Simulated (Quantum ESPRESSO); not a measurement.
# X-ray emission from the valence band of GeS monolayer stretched by 5 %

GeS monolayer stretched by 5 %, with a = 3.828 Å and b = 4.514 Å in the plane. Computed with PBEsol in Quantum ESPRESSO (a plane-wave cutoff of 544 eV and 8 × 6 × 1 k-points). Each emission line was made from the density of states around the emitting atom, broadened by 0.8 eV (Gaussian, full width) and by the core hole's lifetime, without transition matrix elements; energies count from the valence-band top, not from the core level.

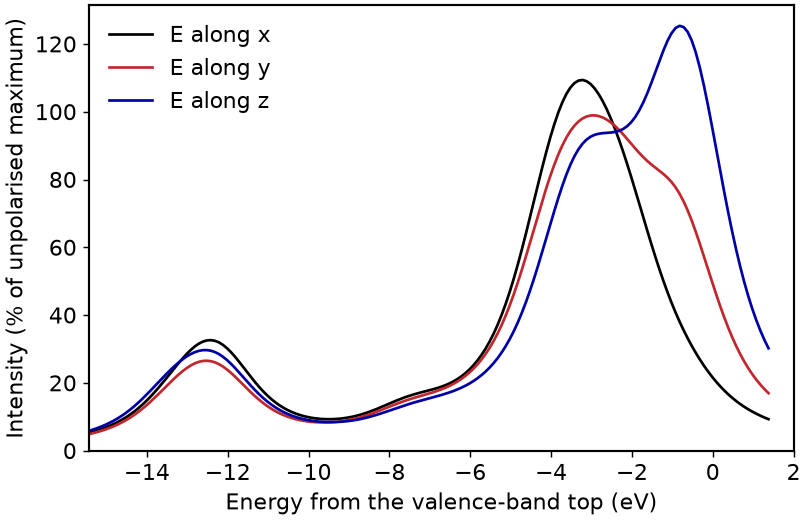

Peaks of over 60 % of a curve's maximum lie at −3.2 eV with E along x; −2.9 eV with E along y; −0.8 eV with E along z. The Ge K-beta valence line shows p states of Ge, and light polarised along an axis picks the p orbitals that point along it. The difference between the curves is the anisotropy of these orbitals in the crystal.

Wall times in the study that this comes from, which may hold more runs than are used here (PBEsol, GeS, 4 atoms, k-mesh 8×6×1, cutoff 544.2 eV), all on 4 MPI ranks of Arm Neoverse V2, shared host:

| program | run | wall time |
| --- | --- | --- |
| Quantum ESPRESSO's pw.x | SCF | 29 s |
| Quantum ESPRESSO's projwfc.x | projections | 1.1 s |

Each time is that of one step. Some steps read the files of earlier runs, which need not all be listed here.

[This study's Quantum ESPRESSO runs used version 7.5.]
